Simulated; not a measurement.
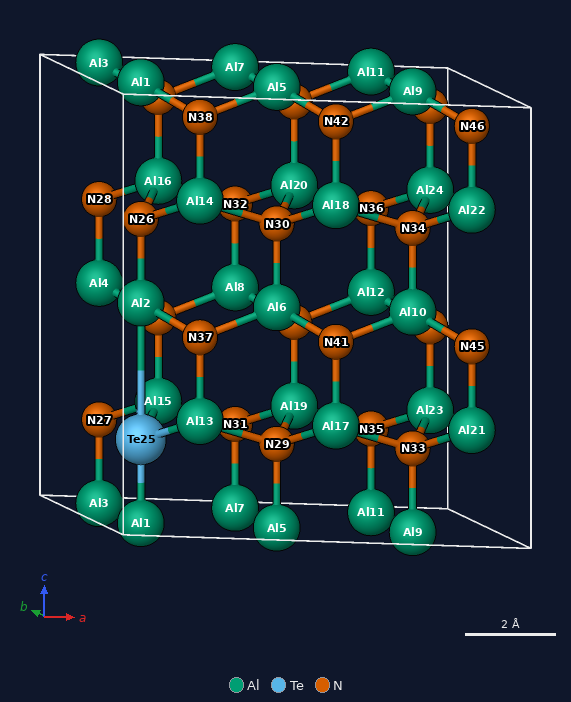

Fig. 1: The input geometry (ball-and-stick view of the cell of the calculation, seen slightly off an axis; atoms are numbered from 1 in the order of the input).

# Field-gradient calculation, with input and output: Al$_{24}$TeN$_{23}$ (part 1 of 3)

- system: Al$_{24}$TeN$_{23}$ (defect cell, 48 atoms in the cell)
- method: DFT, PBE, plane waves, PAW, spin-polarised

The structure derives from an entry of the Crystallography Open Database. Figures and captions count atoms from 1; the log counts them from 0 in places.

**The input**
```yaml
crystal:
  lattice:
    - [9.339, 0.0, 0.0]
    - [-3.113, 5.391874164, 0.0]
    - [0.0, 0.0, 9.962]
  atoms:
    - { symbol: Al, position: [0.1111111111, 0.3333333334, 0.0] }
    - { symbol: Al, position: [0.1111111111, 0.3333333334, 0.5] }
    - { symbol: Al, position: [0.1111111111, 0.8333333334, 0.0] }
    - { symbol: Al, position: [0.1111111111, 0.8333333334, 0.5] }
    - { symbol: Al, position: [0.4444444444, 0.3333333334, 0.0] }
    - { symbol: Al, position: [0.4444444444, 0.3333333334, 0.5] }
    - { symbol: Al, position: [0.4444444444, 0.8333333334, 0.0] }
    - { symbol: Al, position: [0.4444444444, 0.8333333334, 0.5] }
    - { symbol: Al, position: [0.7777777778, 0.3333333334, 0.0] }
    - { symbol: Al, position: [0.7777777778, 0.3333333334, 0.5] }
    - { symbol: Al, position: [0.7777777778, 0.8333333334, 0.0] }
    - { symbol: Al, position: [0.7777777778, 0.8333333334, 0.5] }
    - { symbol: Al, position: [0.2222222222, 0.1666666666, 0.25] }
    - { symbol: Al, position: [0.2222222222, 0.1666666666, 0.75] }
    - { symbol: Al, position: [0.2222222222, 0.6666666666, 0.25] }
    - { symbol: Al, position: [0.2222222222, 0.6666666666, 0.75] }
    - { symbol: Al, position: [0.5555555556, 0.1666666666, 0.25] }
    - { symbol: Al, position: [0.5555555556, 0.1666666666, 0.75] }
    - { symbol: Al, position: [0.5555555556, 0.6666666666, 0.25] }
    - { symbol: Al, position: [0.5555555556, 0.6666666666, 0.75] }
    - { symbol: Al, position: [0.8888888889, 0.1666666666, 0.25] }
    - { symbol: Al, position: [0.8888888889, 0.1666666666, 0.75] }
    - { symbol: Al, position: [0.8888888889, 0.6666666666, 0.25] }
    - { symbol: Al, position: [0.8888888889, 0.6666666666, 0.75] }
    - { symbol: Te, position: [0.1111111111, 0.3333333334, 0.19], spin: 1.0 }
    - { symbol: "N", position: [0.1111111111, 0.3333333334, 0.69] }
    - { symbol: "N", position: [0.1111111111, 0.8333333334, 0.19] }
    - { symbol: "N", position: [0.1111111111, 0.8333333334, 0.69] }
    - { symbol: "N", position: [0.4444444444, 0.3333333334, 0.19] }
    - { symbol: "N", position: [0.4444444444, 0.3333333334, 0.69] }
    - { symbol: "N", position: [0.4444444444, 0.8333333334, 0.19] }
    - { symbol: "N", position: [0.4444444444, 0.8333333334, 0.69] }
    - { symbol: "N", position: [0.7777777778, 0.3333333334, 0.19] }
    - { symbol: "N", position: [0.7777777778, 0.3333333334, 0.69] }
    - { symbol: "N", position: [0.7777777778, 0.8333333334, 0.19] }
    - { symbol: "N", position: [0.7777777778, 0.8333333334, 0.69] }
    - { symbol: "N", position: [0.2222222222, 0.1666666666, 0.44] }
    - { symbol: "N", position: [0.2222222222, 0.1666666666, 0.94] }
    - { symbol: "N", position: [0.2222222222, 0.6666666666, 0.44] }
    - { symbol: "N", position: [0.2222222222, 0.6666666666, 0.94] }
    - { symbol: "N", position: [0.5555555556, 0.1666666666, 0.44] }
    - { symbol: "N", position: [0.5555555556, 0.1666666666, 0.94] }
    - { symbol: "N", position: [0.5555555556, 0.6666666666, 0.44] }
    - { symbol: "N", position: [0.5555555556, 0.6666666666, 0.94] }
    - { symbol: "N", position: [0.8888888889, 0.1666666666, 0.44] }
    - { symbol: "N", position: [0.8888888889, 0.1666666666, 0.94] }
    - { symbol: "N", position: [0.8888888889, 0.6666666666, 0.44] }
    - { symbol: "N", position: [0.8888888889, 0.6666666666, 0.94] }
  symmetry: { detect: false }
magnetization:
  spin_polarized: true
kpoints:
  mp_grid: { grid: [2, 3, 1] }
scf:
  occupations: { method: fermi_dirac, width: 0.01 }
hamiltonian:
  xc: pbe
  pseudopotentials: { kind: paw }
output:
  forces: true
  stress: true
  populations: true
  efg:
    quadrupole_moments_barn: { Al: 0.1466, "N": 0.02044 }
    contact_densities: true
```

Machine: 4 threads of Arm Neoverse V2, 24 GiB of memory available, shared host.

Command:
```bash
dft run input.yaml --threads 4 --pin off --max-ram 8192MiB --backend cpu --events-out ev --progress --plain --runs-dir out
```

**The program's output**
```
Te: output.efg is read without spin–orbit coupling, which moves field gradients at and beside such atoms by some per cent and up to a factor of two; PAW files take it under magnetization.noncollinear and magnetization.spin_orbit
Engine: dft, aarch64-unknown-linux-gnu
Pseudopotentials: kind: paw
Pseudopotential: Al, paw, valence charge 3, recommended cutoff 420 eV (normal), Al.paw
Pseudopotential: Te, paw, valence charge 16, recommended cutoff 420 eV (normal), Te.paw
Pseudopotential: N, paw, valence charge 5, recommended cutoff 420 eV (normal), N.paw
Functional definition: PBE
  parameter kappa = 0.804
  parameter beta = 0.06672455060314922
  exchange = pbe_x(kappa = kappa, mu = beta*pi^2/3)
  correlation = pbe_c(beta = beta)
Crystal: 48 atoms, lattice volume = 501.634 Å³
Basis set: ecut = 420 eV, 9817 PW (Γ), exchange–correlation on 128×90×144 points (8 copies of the dense FFT grid, shifted against one another)
Bands: 150, of which v1, the nominal top of the filled ones, is band 102 counted from 1 (101 counted from 0)
Symmetry: 1 space group operations
k-points: 4 of 6 (time reversal used)
Non-local potential: Al, projectors of the file, l = 0: 2, l = 1: 2, l = 2: 1
Non-local potential: Te, projectors of the file, l = 0: 2, l = 1: 2, l = 2: 2, l = 3: 2
Non-local potential: N, projectors of the file, l = 0: 2, l = 1: 2, l = 2: 1
PAW form: soft (Blöchl's): semilocal exchange-correlation on the pseudo side does not see the compensation charge
PAW one-centre angular grid: Al, 110 points (default); XC on 64 Gauss nodes
PAW one-centre angular grid: Te, 590 points (default); XC on 64 Gauss nodes
PAW one-centre angular grid: N, 110 points (default); XC on 64 Gauss nodes
Initial density: superposition of atomic densities (chi_scale 0.1, normalization cell, long waves kept (reshape's long-wave potential 0.44 eV rms))
Starting moments: Σ|m| = 1 μB on 1 of 48 sites
Initial wavefunctions: pseudopotential atomic-orbital guess
Functional: x = pbe(κ = 0.804, μ = 0.2195149727645171), c = pbe(β = 0.06672455060314922)
SCF iter   1: F=—  HF=-28783.563019 eV  |F-HF|=—  |Δ(HF+E_count)|=         —  Δρ=6.82e-2 (↑6.75e-2 ↓6.82e-2)  dr2=1.10e2  dr2_m=6.38e-1  M=0.316 μB ∫|m|=0.319 μB  β_m=0.30  ethr=3.10e-3  ⟨swp⟩=6.9  Hψ=5919  notcnv=0  defer=128
preconditioner: auto → Resta (q_TF=auto, 2.346 Å⁻¹)  ε∞=3.7  [insulator: Δε(μ)=0.059 eV  Ē_g=14.080 eV  σ=0.010 eV  W_gap=0.90  n_scr=102 (ndim 8)  ℏωp=23.0 eV  f_vac=0.000  D(μ)=1.65/eV (n_scr^D=2)  ε∞_Penn≈3.7]
spin=Collinear: Resta preconditioning applied to the charge; magnetization (m = ρ↑ − ρ↓) channel mixes plain (no charge-response kernel on spin).
SCF iter   2: F=—  HF=-28758.593410 eV  |F-HF|=—  |Δ(HF+E_count)|=    2.50e1  Δρ=3.38e-2 (↑3.29e-2 ↓3.38e-2)  dr2=2.69e1  dr2_m=3.16e-1  M=0.325 μB ∫|m|=0.330 μB  β_m=0.30  ethr=3.10e-3  ⟨swp⟩=3.0  Hψ=2219  notcnv=0  defer=340
SCF iter   3: F=—  HF=-28751.565451 eV  |F-HF|=—  |Δ(HF+E_count)|=    7.03e0  Δρ=1.79e-2 (↑1.75e-2 ↓1.79e-2)  dr2=3.20e0  dr2_m=1.59e-1  M=0.347 μB ∫|m|=0.352 μB  β_m=0.30  ethr=3.10e-3  ⟨swp⟩=3.2  Hψ=1959  notcnv=0  defer=336
SCF iter   4: F=—  HF=-28751.084982 eV  |F-HF|=—  |Δ(HF+E_count)|=   4.80e-1  Δρ=5.37e-3 (↑5.37e-3 ↓5.13e-3)  dr2=2.12e-1  dr2_m=7.81e-2  M=0.533 μB ∫|m|=0.535 μB  β_m=0.30  ethr=1.58e-3  ⟨swp⟩=3.4  Hψ=1455  notcnv=0  defer=324
SCF iter   5: F=—  HF=-28751.102431 eV  |F-HF|=—  |Δ(HF+E_count)|=   1.74e-2  Δρ=3.30e-3 (↑3.30e-3 ↓3.18e-3)  dr2=5.13e-2  dr2_m=3.90e-2  M=0.564 μB ∫|m|=0.567 μB  β_m=0.30  ethr=1.05e-4  ⟨swp⟩=3.1  Hψ=1213  notcnv=0  defer=322
SCF iter   6: F=—  HF=-28751.120839 eV  |F-HF|=—  |Δ(HF+E_count)|=   1.84e-2  Δρ=2.23e-3 (↑2.23e-3 ↓2.21e-3)  dr2=9.97e-3  dr2_m=2.01e-2  M=0.606 μB ∫|m|=0.615 μB  β_m=1.00  ethr=2.52e-5  ⟨swp⟩=4.0  Hψ=1511  notcnv=0  defer=322
SCF iter   7: F=—  HF=-28751.134194 eV  |F-HF|=—  |Δ(HF+E_count)|=   1.34e-2  Δρ=6.41e-4 (↑6.41e-4 ↓5.11e-4)  dr2=3.69e-3  dr2_m=5.77e-4  M=0.686 μB ∫|m|=0.712 μB  β_m=0.30  ethr=4.91e-6  ⟨swp⟩=3.6  Hψ=1809  notcnv=0  defer=322
SCF iter   8: F=—  HF=-28751.138964 eV  |F-HF|=—  |Δ(HF+E_count)|=   4.77e-3  Δρ=3.05e-4 (↑2.86e-4 ↓3.05e-4)  dr2=5.07e-4  dr2_m=3.25e-4  M=0.680 μB ∫|m|=0.712 μB  β_m=0.30  ethr=1.82e-6  ⟨swp⟩=2.1  Hψ=1927  notcnv=0  defer=322
Mixer restart at iter 8: flushing history
spin-set hold released at iteration 8 (site moments contracting): the magnetisation degrees of freedom join the quasi-Newton model from the next iteration; the mixer history was flushed
SCF iter   9: F=—  HF=-28751.140602 eV  |F-HF|=—  |Δ(HF+E_count)|=   1.64e-3  Δρ=2.30e-4 (↑2.30e-4 ↓2.29e-4)  dr2=1.56e-4  dr2_m=2.12e-4  M=0.684 μB ∫|m|=0.718 μB  β_m=0.65  ethr=2.50e-7  ⟨swp⟩=2.0  Hψ=1616  notcnv=0  defer=322
SCF iter  10: F=—  HF=-28751.142701 eV  |F-HF|=—  |Δ(HF+E_count)|=   2.10e-3  Δρ=7.75e-5 (↑7.75e-5 ↓6.14e-5)  dr2=4.50e-5  dr2_m=1.33e-5  M=0.693 μB ∫|m|=0.734 μB  β_m=0.66  ethr=7.67e-8  ⟨swp⟩=3.0  Hψ=2294  notcnv=0  defer=322
SCF iter  11: F=—  HF=-28751.139714 eV  |F-HF|=—  |Δ(HF+E_count)|=   2.99e-3  Δρ=3.03e-5 (↑3.03e-5 ↓2.91e-5)  dr2=7.86e-6  dr2_m=2.78e-6  M=0.695 μB ∫|m|=0.738 μB  β_m=0.78  ethr=2.21e-8  ⟨swp⟩=2.0  Hψ=1853  notcnv=0  defer=322
SCF iter  12: F=—  HF=-28751.139726 eV  |F-HF|=—  |Δ(HF+E_count)|=   1.23e-5  Δρ=1.28e-5 (↑1.22e-5 ↓1.28e-5)  dr2=1.49e-6  dr2_m=4.45e-7  M=0.697 μB ∫|m|=0.740 μB  β_m=0.84  ethr=3.87e-9  ⟨swp⟩=2.8  Hψ=1733  notcnv=0  defer=322
SCF iter  13: F=—  HF=-28751.139729 eV  |F-HF|=—  |Δ(HF+E_count)|=   2.46e-6  Δρ=6.17e-6 (↑5.58e-6 ↓6.17e-6)  dr2=2.57e-7  dr2_m=1.08e-7  M=0.698 μB ∫|m|=0.742 μB  β_m=0.90  ethr=7.32e-10  ⟨swp⟩=3.2  Hψ=1987  notcnv=0  defer=322
SCF iter  14: F=—  HF=-28751.139729 eV  |F-HF|=—  |Δ(HF+E_count)|=   6.96e-7  Δρ=3.61e-6 (↑3.61e-6 ↓3.50e-6)  dr2=1.39e-7  dr2_m=4.23e-8  M=0.699 μB ∫|m|=0.743 μB  β_m=0.95  ethr=4.93e-11  ⟨swp⟩=20.4  Hψ=9390  notcnv=0
SCF iter  15: F=—  HF=-28751.139730 eV  |F-HF|=—  |Δ(HF+E_count)|=   3.10e-7  Δρ=1.66e-6 (↑1.66e-6 ↓1.49e-6)  dr2=3.37e-8  dr2_m=6.17e-9  M=0.700 μB ∫|m|=0.744 μB  β_m=0.97  ethr=4.93e-11  ⟨swp⟩=5.2  Hψ=4315  notcnv=0
SCF iter  16: F=—  HF=-28751.139730 eV  |F-HF|=—  |Δ(HF+E_count)|=   4.87e-8  Δρ=7.81e-7 (↑7.72e-7 ↓7.81e-7)  dr2=9.76e-9  dr2_m=4.94e-10  M=0.701 μB ∫|m|=0.744 μB  β_m=0.91  ethr=1.66e-11  ⟨swp⟩=4.8  Hψ=3627  notcnv=0
SCF iter  17: F=—  HF=-28751.139730 eV  |F-HF|=—  |Δ(HF+E_count)|=   1.59e-9  Δρ=3.44e-7 (↑3.17e-7 ↓3.44e-7)  dr2=1.65e-9  dr2_m=2.22e-10  M=0.701 μB ∫|m|=0.744 μB  β_m=0.90  ethr=4.81e-12  ⟨swp⟩=3.0  Hψ=2498  notcnv=0
SCF iter  18: F=-28751.139730 eV  HF=-28751.139730 eV  |F-HF|=8.73e-11  |Δ(HF+E_count)|=   1.35e-9  Δρ=1.15e-7 (↑1.15e-7 ↓1.03e-7)  dr2=9.34e-11  dr2_m=3.79e-11  M=0.701 μB ∫|m|=0.744 μB  ethr=1.00e-12  ⟨swp⟩=3.0  Hψ=2348  notcnv=0
SCF 1 converged in 18 iterations: F = -28751.139730 eV  dr2 = 9.34e-11
  greatest PAW one-centre occupation: 1.001 electrons in one spin orbital (limit 2), on the Te atom at site 24 (counted from 0), in its partial waves of l = 2
```

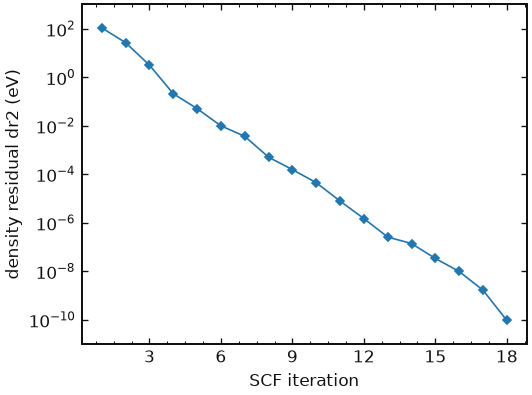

Fig. 2: Convergence of the self-consistent field: density residual dr2 against the SCF iteration. The residual falls at every step.

```
SCF converged after 18 iterations
Magnetization: 0.7008 μB (101.8504 up, 101.1496 down)
Absolute magnetization: 0.7481 μB (∫|ρ↑−ρ↓|, with the PAW one-centre terms)
Spin contamination: 0.0015 ħ² per cell (⟨S²⟩ above its minimum at these occupations)
Per-site moments (μB) at R_I (Å): [(0.007143759260171775, 0.78077175), (0.00030002892681612464, 0.7807717499999998), (0.0013584498113469214, 0.78077175), (0.0013322178582826712, 0.7807717499999998), (0.0007114271207173444, 0.78077175), (0.0017170541257963607, 0.7807717499999998), (0.0005867160976553686, 0.78077175), (0.0009018584117676377, 0.7807717499999998), (0.0007028280622197964, 0.78077175), (0.0017375885472239966, 0.7807717499999998), (0.0010636214850419019, 0.78077175), (0.0009000255209305775, 0.7807717499999998), (0.009786989256505006, 0.7807717500000001), (0.0008555360484164124, 0.7807717499999998), (0.009170436640138679, 0.7807717500000001), (0.0018732483445353604, 0.7807717499999998), (0.0009793813692004797, 0.7807717500000001), (0.0006272340475374105, 0.7807717499999998), (0.0012136589159552705, 0.7807717500000001), (0.0005597009823289666, 0.7807717499999998), (0.008829416057571295, 0.7807717500000001), (0.0009685210209383249, 0.7807717499999998), (0.00242366431389789, 0.7807717500000001), (0.00047624727612652535, 0.7807717499999998), (0.008451352349817929, 0.78077175), (-0.0003640750020657961, 0.7807717499999998), (-0.0028547336679695333, 0.78077175), (0.001103728932145485, 0.7807717499999998), (0.0014500708324996624, 0.78077175), (0.00037513821282472395, 0.7807717499999998), (-0.0005713511842764174, 0.78077175), (0.00011143530949014976, 0.7807717499999998), (0.0019609582234724207, 0.78077175), (0.0009349415375622334, 0.7807717499999998), (0.0007558373780131227, 0.78077175), (-0.000519372076698141, 0.7807717499999998), (0.0029381115143887163, 0.7807717500000001), (0.004903452674416443, 0.7807717499999998), (0.004487877555336497, 0.7807717500000001), (0.013357075632256687, 0.7807717499999998), (-0.0005868579809736527, 0.7807717500000001), (0.0002539712377905983, 0.7807717499999998), (-0.0001343975620351564, 0.7807717500000001), (8.504541626334283e-5, 0.7807717499999998), (0.001392326129988734, 0.7807717500000001), (0.0046286778509549, 0.7807717499999998), (-0.0005801203506244162, 0.7807717500000001), (-0.00046215249064272276, 0.7807717499999998)]
Free energy (F): -28751.139730 eV
Harris-Foulkes:  -28751.139730 eV  (|F-HF|=8.73e-11)
Internal energy: -28751.138609 eV  (E = F + TS)
E sigma→0 (E₀):  -28751.139169 eV
Entropy (-TS):   -0.001121 eV (-0.023 meV/atom)
Fermi energy:    12.093215 eV
--- Per-component energies (eV) ---
  E_band       = 188.254107
  E_kinetic    = 3918.181466
  E_local      = -6845.277769  (includes V_loc(G=0)·N_el)
  E_nonlocal   = 988.919113
  E_hartree    = 2842.748057
  E_xc         = -2524.321479
  E_vxc        = -2639.404021  (∫ρ·V_xc dr)
  E_paw        = -18822.083469  (= ΣΔE_a)
  E_vpaw       = -919.662831  (= ΣTr[D̂ρ^β])
  E_aug_tail   = 0.002041  (compensation charges beyond the density's cutoff)
  E_ewald      = -8309.306567
  E_smearing   = -0.001121  (= −TS)
  E_closure    = -0.000000  (closes the sum)
  Σ components = -28751.139730   (vs F -28751.139730, Δ=0.00e0)
--- Forces (eV/Å), atoms counted from 1 ---
  atom   1  Al    -0.04062009    -0.02780564   -21.21015594
  atom   2  Al     0.01786526    -0.00713562     0.49375207
  atom   3  Al    -0.02365026    -0.02040790    -0.19745494
  atom   4  Al    -0.09794974    -0.04578649    -0.11455053
  atom   5  Al     0.16833670     0.00971921    -0.21234763
  atom   6  Al     0.02761479     0.05430975    -0.08679964
  atom   7  Al     0.08442449     0.13426071    -0.21428661
  atom   8  Al     0.05767055    -0.00137803    -0.08042740
  atom   9  Al    -0.15332960    -0.01045356    -0.20494004
  atom  10  Al    -0.04017922     0.07160557    -0.08938285
  atom  11  Al    -0.04753398    -0.10079704    -0.16649254
  atom  12  Al     0.03421793    -0.07844495    -0.11267617
  atom  13  Al    17.02385496    -9.89314852     6.82812439
  atom  14  Al     0.05761630    -0.00183379    -0.23570039
  atom  15  Al    -0.00261457    19.71836226     6.74817121
  atom  16  Al     0.02568810     0.05619084    -0.22429536
  atom  17  Al     0.01264648     0.05103899    -0.09669133
  atom  18  Al     0.00260462     0.00240704    -0.14783376
  atom  19  Al    -0.03289431    -0.05656520     0.05793617
  atom  20  Al     0.00469060     0.00328683    -0.16451578
  atom  21  Al   -17.06955432    -9.95723177     6.79696288
  atom  22  Al    -0.05979115    -0.02529203    -0.23561362
  atom  23  Al     0.04127351     0.09840907     0.22614843
  atom  24  Al    -0.02524577    -0.02022298    -0.18985353
  atom  25  Te    -0.03621804    -0.06963569     1.04558890
  atom  26  N     -0.00676238    -0.00571782     0.13949870
  atom  27  N      0.11619208     0.01462113    -0.07130416
  atom  28  N     -0.03393177    -0.01745690     0.16787523
  atom  29  N      0.05241183    -0.07555189     0.01005895
  atom  30  N      0.00323436    -0.00336539     0.13539777
  atom  31  N     -0.01038654     0.09619894     0.02681859
  atom  32  N      0.01355747    -0.00638591     0.13063078
  atom  33  N     -0.05837225    -0.07524165    -0.00796452
  atom  34  N      0.00301074    -0.00022169     0.14293441
  atom  35  N     -0.12767961    -0.04394794    -0.05655373
  atom  36  N      0.01937967     0.00795620     0.16407635
  atom  37  N      0.13157435     0.00324209     0.27099283
  atom  38  N      0.07286584     0.02150558    -0.16429698
  atom  39  N      0.00742734     0.13799699     0.25658484
  atom  40  N      0.04490286     0.08165713    -0.21013153
  atom  41  N     -0.01352472    -0.03686697     0.06073096
  atom  42  N     -0.00779276    -0.00552278     0.09984435
  atom  43  N      0.01162311     0.03678254     0.11338849
  atom  44  N     -0.02860957    -0.00883507     0.15595529
  atom  45  N     -0.06662864     0.00374301     0.22365719
  atom  46  N     -0.06190879     0.00980097    -0.13695772
  atom  47  N     -0.00650684    -0.02095369     0.17732109
  atom  48  N      0.01699770     0.00311075     0.15828871
  max |Σ_I F_I| component: 4.88e-4 eV/Å
--- Stress (GPa, compression-positive) ---
       20.885941      -0.027429       0.006859
       -0.027430      20.983842       0.002145
        0.006859       0.002136      24.118663
  P = ⅓ Tr σ = 21.9961 GPa (219.961 kbar)
```
